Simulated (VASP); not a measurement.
# Bands of RuAs along high-symmetry lines

RuAs (space group Pnma, No. 62), a = 5.654 Å, b = 3.298 Å and c = 6.283 Å. These bands were calculated in VASP with the PBEsol functional (5 × 9 × 5 k-points). Dots are the computed points. Zero is the Fermi level.

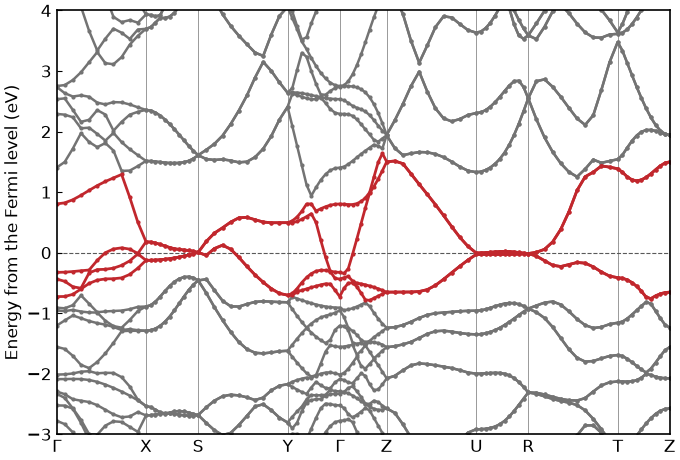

Four bands cross the Fermi level on these lines, so there is no gap. The lowest of them runs from −0.79 eV between Z and Γ (about 36 % of the way from Z) to 0.12 eV between S and Y (about 27 % of the way from S). Another, higher up, runs from −0.76 eV between Z and T (about 36 % of the way from Z) to 0.12 eV between S and Y (about 27 % of the way from S). Spin–orbit coupling isn't included.

Measured cost: 2.4 min on 8 MPI ranks of AMD EPYC 7R13 (Zen 3), shared host (VASP, SCF and bands, PBEsol, AsRu, 8 atoms, k-mesh 5×9×5, cutoff 400 eV).
